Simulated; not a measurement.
# Dielectric function of MgS

Niningerite (MgS) in the cubic space group Fm3̄m, with a = 5.203 Å. The response was computed with PBE, from independent transitions between the bands, on a mesh of 8 × 8 × 8 k-points, with Gaussian lines of 0.25 eV full width.

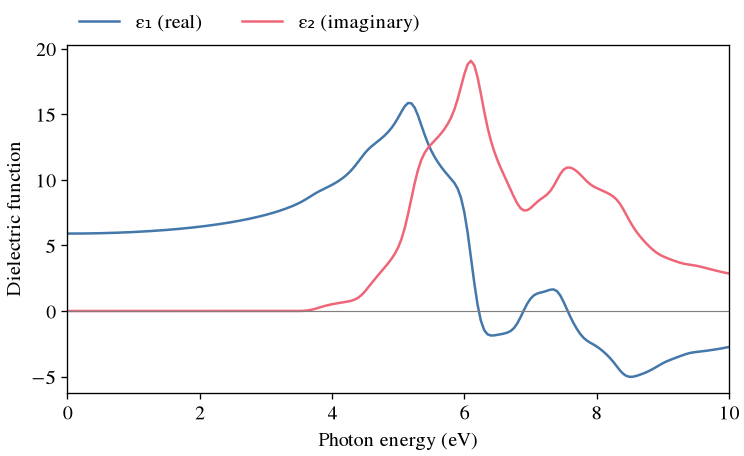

**What refractive index does the plot give for light well below the gap?** √5.90 = 2.43.

**At which photon energy is ε₂ largest?** At 6.1 eV.

Weak waves in the curves can still stem from the k-mesh. Excitons are missing, so measured absorption is stronger near its onset. Local fields are left out too. The smallest gap of all, 3.00 eV on the mesh, is indirect; the weak absorption that sets in there needs phonons and is missing here. PBE as a rule gives too small gaps, so direct absorption probably starts at a higher energy in the real crystal.

Run time: 2.8 s on 4 threads of Arm Neoverse V1, shared host (SCF and optical response, PBE, MgS, 2 atoms, k-mesh 7×7×7, cutoff 420 eV, dense mesh 8×8×8).
